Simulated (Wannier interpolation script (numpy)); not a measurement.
# How LuBi turns charge current into spin current

LuBi in the cubic space group Fm3̄m; a = 6.204 Å. The run is a PBEsol calculation with spin–orbit coupling in the unnamed code; Wannier functions (4 × 4 × 4 k-points) carry it to the 72 × 72 × 72 points of the sum, with Fermi occupations at 300 K. The component σ^z_xy gives the flow along x of spin along z when the field points along y; the unit is (ħ/e) S/cm, and numbers given in ħ/2e are twice as large. In this cubic crystal one number holds for every such set of perpendicular axes, up to the sign.

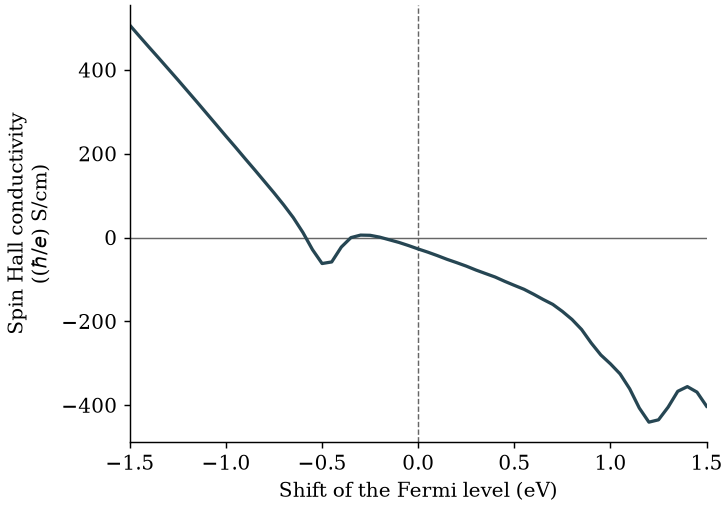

## Questions

1. What spin Hall conductivity does the plot give for the neutral crystal?
2. Where does the curve lie farthest from zero?
3. Would a small change of filling matter?

## Answers

1. −27 (ħ/e) S/cm.
2. At −1.50 eV, the edge of the plot, where it reaches 507 (ħ/e) S/cm.
3. Yes: within ±0.1 eV the value runs from −43 to −12 (ħ/e) S/cm.

So close to a change of sign, neither the size nor the sign of that value is settled. The horizontal axis shifts the Fermi level through fixed bands, a rough stand-in for doping or alloying. What impurities add to the effect isn't part of this sum. The structure is taken as given: this run doesn't tell whether it is the form that the compound takes at room conditions.

Cost of the run (Wannier interpolation script, sums over meshes up to 72×72×72, PBEsol, spin-orbit, LuBi, 2 atoms, k-mesh 4×4×4, cutoff 420 eV): 35 s of wall time on 4 threads of Intel Xeon Platinum 8488C (Sapphire Rapids), shared host. The earlier runs whose files it reads are not counted.
